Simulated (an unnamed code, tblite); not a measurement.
**The cluster Cd₁₃H₃₀S₁₃: which spin state is lowest**

Aim: set other spin states of the cluster Cd₁₃H₃₀S₁₃ against its singlet, on many levels of theory.

Program: unnamed code, Gaussian basis. Level of theory: as each input shows. These are calculated values, not measurements.

The runs, in order: triplet, at the geometry of the singlet (GFN1-xTB, GFN2-xTB, PBE0-D4/def2-TZVP, PBE-D4/def2-TZVP); the singlet's energies come from earlier runs.

1 further run of the same task is left out (set aside as unsound or not needed).

**1. The relaxed structure**

The geometry is that of the singlet, from an earlier relaxation (r2SCAN-D4/def2-SVP).

56 atoms, charge 0, spin multiplicity 1.

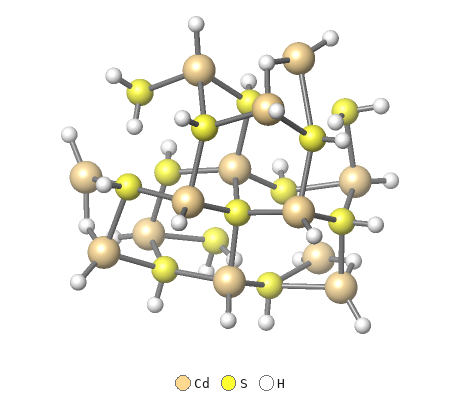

The geometry (cadmium orange, sulfur yellow, hydrogen white).

Cd takes a core potential in the def2 sets. No spin-orbit coupling is included.

**2. Triplet at the fixed geometry, GFN1-xTB**

Tight binding, by tblite at 300 K electronic temperature and without a spin-polarisation term:

```python
tblite.interface.Calculator('GFN1-xTB', numbers, positions, charge=0, uhf=2).singlepoint()
```

Energy -2057.0720 eV.

**3. Triplet at the fixed geometry, GFN2-xTB**

Tight binding, by tblite at 300 K electronic temperature and without a spin-polarisation term:

```python
tblite.interface.Calculator('GFN2-xTB', numbers, positions, charge=0, uhf=2).singlepoint()
```

Energy -1784.1197 eV.

**4. Triplet at the fixed geometry, PBE0-D4/def2-TZVP**

in.yaml reads:

```yaml
crystal:
  periodic: [false, false, false]
  atoms:
    - {symbol: Cd, position_ang: [-2.406947, -2.518528, -0.388809]}
    - {symbol: Cd, position_ang: [-2.473663, 1.009060, -3.875445]}
    - {symbol: Cd, position_ang: [-5.137877, 1.210855, -0.926601]}
    - {symbol: Cd, position_ang: [-2.518440, 0.392428, 2.406836]}
    - {symbol: Cd, position_ang: [-3.528753, 3.837736, -1.837105]}
    - {symbol: Cd, position_ang: [1.834423, -3.532187, -3.837598]}
    - {symbol: Cd, position_ang: [0.925802, -5.138568, -1.207292]}
    - {symbol: Cd, position_ang: [0.391393, -2.404007, 2.519877]}
    - {symbol: Cd, position_ang: [3.874211, -2.472254, -1.011491]}
    - {symbol: Cd, position_ang: [0.565918, 0.566506, -0.566726]}
    - {symbol: Cd, position_ang: [1.012078, 3.875680, 2.470757]}
    - {symbol: Cd, position_ang: [3.841133, 1.836300, 3.528416]}
    - {symbol: Cd, position_ang: [1.212459, 0.929373, 5.137214]}
    - {symbol: S, position_ang: [-3.462147, -0.550741, -2.016734]}
    - {symbol: S, position_ang: [-0.727824, -3.346722, -2.341696]}
    - {symbol: S, position_ang: [-0.433631, -0.600653, -4.791182]}
    - {symbol: S, position_ang: [-0.878941, -0.877964, 0.879121]}
    - {symbol: S, position_ang: [-1.020157, 2.129122, -1.935020]}
    - {symbol: S, position_ang: [-3.345877, 2.345285, 0.727901]}
    - {symbol: S, position_ang: [-0.549078, 2.018842, 3.461037]}
    - {symbol: S, position_ang: [-0.597053, 4.789698, 0.430020]}
    - {symbol: S, position_ang: [1.932144, -1.020485, -2.130053]}
    - {symbol: S, position_ang: [2.016843, -3.460043, 0.550912]}
    - {symbol: S, position_ang: [2.346195, -0.725203, 3.344604]}
    - {symbol: S, position_ang: [4.791031, -0.430286, 0.595370]}
    - {symbol: S, position_ang: [2.130579, 1.934776, 1.016911]}
    - {symbol: H, position_ang: [-3.557783, -3.649514, 0.111966]}
    - {symbol: H, position_ang: [-3.178203, 1.829452, -5.174886]}
    - {symbol: H, position_ang: [-6.744035, 0.905553, -0.516432]}
    - {symbol: H, position_ang: [-4.549470, 2.489913, -2.334067]}
    - {symbol: H, position_ang: [-3.649070, -0.107709, 3.558272]}
    - {symbol: H, position_ang: [-2.997190, 5.418050, -1.743837]}
    - {symbol: H, position_ang: [1.739183, -3.001575, -5.418023]}
    - {symbol: H, position_ang: [0.516852, -6.744804, -0.900997]}
    - {symbol: H, position_ang: [2.332207, -4.550550, -2.488571]}
    - {symbol: H, position_ang: [-0.108528, -3.552645, 3.653463]}
    - {symbol: H, position_ang: [5.173114, -3.178229, -1.831618]}
    - {symbol: H, position_ang: [1.833088, 5.175261, 3.174361]}
    - {symbol: H, position_ang: [5.421274, 1.741909, 2.996854]}
    - {symbol: H, position_ang: [0.907995, 0.518523, 6.743299]}
    - {symbol: H, position_ang: [2.493014, 2.335028, 4.547910]}
    - {symbol: H, position_ang: [-4.400399, -1.258424, -2.687163]}
    - {symbol: H, position_ang: [-1.569909, -4.266517, -2.867718]}
    - {symbol: H, position_ang: [-0.616977, -1.655560, -3.926131]}
    - {symbol: H, position_ang: [-1.145975, -1.180871, -5.786365]}
    - {symbol: H, position_ang: [-0.160572, 2.881349, -2.659489]}
    - {symbol: H, position_ang: [-4.264509, 2.873405, 1.569886]}
    - {symbol: H, position_ang: [-1.255696, 2.690797, 4.398953]}
    - {symbol: H, position_ang: [-1.653138, 3.925539, 0.615071]}
    - {symbol: H, position_ang: [-1.176241, 5.786394, 1.141051]}
    - {symbol: H, position_ang: [2.657351, -0.161532, -2.882309]}
    - {symbol: H, position_ang: [2.689387, -4.397312, 1.257900]}
    - {symbol: H, position_ang: [2.874378, -1.567618, 4.262882]}
    - {symbol: H, position_ang: [3.927513, -0.613552, 1.652100]}
    - {symbol: H, position_ang: [5.787268, -1.142419, 1.174166]}
    - {symbol: H, position_ang: [2.881233, 2.659655, 0.156228]}
basis:
  gaussian: {orbitals: def2-TZVP, fitting: {mean_field: def2-universal-jkfit}}
magnetization: {spin_polarized: true, initial_magnetization: 2}
hamiltonian: {xc: pbe0, dispersion: d4}
scf: {omitted_lower_state_checks: [starts]}
output: {orbitals: {seedname: orbitals}}
```

Launch:

```
> dft run in.yaml --threads 11 --pin off --events-out ev --progress --plain --max-ram 174080MiB --backend cuda --devices 0, --max-vram 75GiB
```

The log of the run:

```text
Functional definition: PBE0
  name "PBE0"
  cite "Adamo & Barone, J. Chem. Phys. 110, 6158 (1999) doi:10.1063/1.478522"
  cite "Perdew, Burke & Ernzerhof, Phys. Rev. Lett. 77, 3865 (1996) doi:10.1103/PhysRevLett.77.3865"
  parent pbe
  parameter a = 0.25
  parameter kappa = 0.804
  parameter beta = 0.06672455060314922
  exchange = (1 - a)*pbe_x(kappa = kappa, mu = beta*pi^2/3) + a*exact_x
  correlation = pbe_c(beta = beta)
these checks for a lower state are left out or cut short: starts
5519 factors; integrals over basis functions are off by at most 5.4e-1 eV
mean field evaluation 1: about -200641.4031 eV, gradient 5.6e1 eV
mean field evaluation 2: about -200638.3966 eV, gradient 7.0e1 eV
mean field evaluation 4: about -200654.5113 eV, gradient 6.6e0 eV
mean field evaluation 8: about -200654.7604 eV, gradient 8.6e-1 eV
mean field evaluation 16: about -200654.7678 eV, gradient 1.4e-2 eV
mean field evaluation 32: about -200654.7678 eV, gradient 3.7e-5 eV
mean field -200654.76784614 eV, -7373.9267096592 hartree, gradient 7.2e-6 eV, S^2 2.009723; 0 other end points of the search recorded, 0 dependent functions left out
reference -200654.76795760 eV, -7373.9267137551 hartree; 250, 248 occupied and 931, 933 virtual orbitals, 5519 factors
Total energy: -200659.02360545 eV, -7374.0831059290 hartree
Checks for a lower state left out: starts
```

Wall time 28 s (1 × H100 with 11 threads of AMD EPYC 7R13, shared host); peak host memory 2.3 GiB.

From the report: HOMO -3.00 eV, LUMO -6.51 eV (over both spins; with the spin held, an empty level of the minority spin lies below the top filled one); ⟨S²⟩ 2.010 (pure: 2.00).

**5. Triplet at the fixed geometry, PBE-D4/def2-TZVP**

start.molden holds the orbitals of an earlier run on this state, given as this run's starting guess.

Changes to in.yaml since step 4:

```diff
@@ -60,5 +60,5 @@
 basis:
-  gaussian: {orbitals: def2-TZVP, fitting: {mean_field: def2-universal-jkfit}}
+  gaussian: {orbitals: def2-TZVP, fitting: {mean_field: def2-universal-jkfit}, initial_orbitals: start.molden}
 magnetization: {spin_polarized: true, initial_magnetization: 2}
-hamiltonian: {xc: pbe0, dispersion: d4}
+hamiltonian: {xc: pbe, dispersion: d4}
 scf: {omitted_lower_state_checks: [starts]}
```

Same command.

The log of the run:

```text
Functional definition: PBE
  name "PBE"
  cite "Perdew, Burke & Ernzerhof, Phys. Rev. Lett. 77, 3865 (1996) doi:10.1103/PhysRevLett.77.3865"
  parent pbe
  parameter kappa = 0.804
  parameter beta = 0.06672455060314922
  exchange = pbe_x(kappa = kappa, mu = beta*pi^2/3)
  correlation = pbe_c(beta = beta)
these checks for a lower state are left out or cut short: starts
5519 factors; integrals over basis functions are off by at most 5.4e-1 eV
mean field evaluation 1: about -200645.3233 eV, gradient 2.1e1 eV
mean field evaluation 2: about -200646.3733 eV, gradient 1.4e0 eV
mean field evaluation 4: about -200646.4207 eV, gradient 2.1e-1 eV
mean field evaluation 8: about -200646.4229 eV, gradient 7.9e-5 eV
mean field evaluation 16: about -200646.4229 eV, gradient 2.3e-6 eV
mean field -200646.42290721 eV, -7373.6200388099 hartree, gradient 2.5e-6 eV, S^2 2.002980; 0 other end points of the search recorded, 0 dependent functions left out
reference -200646.42305586 eV, -7373.6200442726 hartree; 250, 248 occupied and 931, 933 virtual orbitals, 5519 factors
Total energy: -200651.05576144 eV, -7373.7902930623 hartree
Checks for a lower state left out: starts
```

Run time: 28 s. Hardware: 1 × H100 with 11 threads of AMD EPYC 7R13, shared host; peak host memory 2.2 GiB.

From the report: HOMO -2.73 eV, LUMO -6.31 eV (over both spins; with the spin held, an empty level of the minority spin lies below the top filled one); ⟨S²⟩ 2.003 (pure: 2.00).

**6. Triplet less singlet, vertical**

The singlet's energies are those of its earlier runs, whose logs aren't repeated here.

| level | triplet less singlet, vertical (kcal/mol) | time |
| --- | --- | --- |
| GFN1-xTB | +72.4 | – |
| GFN2-xTB | +102.0 | – |
| PBE-D4/def2-TZVP | +79.5 | 39 s |
| PBE0-D4/def2-TZVP | +99.5 | 38 s |

Times add the two runs. Tight binding without a spin term can't rank spin states.

**7. Results**

```
                                                quantity                                       value
triplet less singlet, vertical, functionals in def2-TZVP  +79.5 (PBE-D4) to +99.5 kcal/mol (PBE0-D4)
```

In words: All functionals put the triplet above the singlet, over a spread of 19.9 kcal/mol. The checks for a lower triplet were left out, so another state of that spin may lie lower. These are electronic energies, without zero-point motion, entropy or surroundings.
